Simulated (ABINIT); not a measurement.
# BN: electron bands

BN (space group R3m, No. 160), with a = 2.502 Å and c = 10.119 Å. The bands below were taken from an LDA calculation by ABINIT (a plane-wave cutoff of 980 eV). Dots are the computed points. Zero is the top of the valence band.

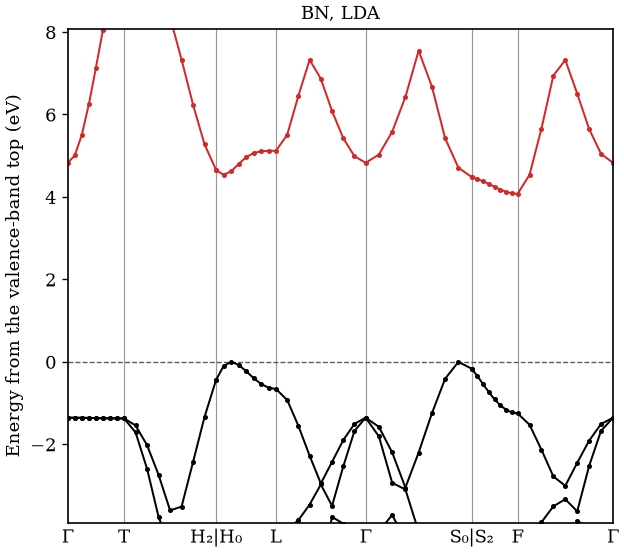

Along this path the valence-band top lies between H₀ and L (about 25 % of the way from H₀) and the conduction-band bottom at F. The gap between them is 4.08 eV and indirect; the smallest vertical gap is 4.62 eV, between H₀ and L (about 25 % of the way from H₀). Another maximum, between S₀ and Γ (about 13 % of the way from S₀), lies only 2 meV lower. LDA as a rule gives too small a gap, so the measured one is probably larger.

| point | highest filled (eV) | lowest empty (eV) | difference (eV) |
| --- | --- | --- | --- |
| Γ | −1.36 | 4.83 | 6.18 |
| T | −1.37 | 9.75 | 11.12 |
| H₂ | −0.44 | 4.66 | 5.10 |
| H₀ | −0.44 | 4.66 | 5.10 |
| L | −0.66 | 5.12 | 5.78 |
| S₀ | −0.17 | 4.48 | 4.65 |
| S₂ | −0.17 | 4.48 | 4.65 |
| F | −1.25 | 4.08 | 5.33 |

Some of these levels lie outside the frame of the plot.

Measured cost of this study's runs, whether or not they are used above (ABINIT, LDA, BN, 2 atoms, cutoff 36 Ha), all on 4 MPI ranks of Arm Neoverse V2, shared host:

| run | k-mesh | wall time |
| --- | --- | --- |
| SCF | 10×10×10 | 15 s |
| bands | – | 5 s |

Each time is that of one step. Some steps read the files of earlier runs, which need not all be listed here.
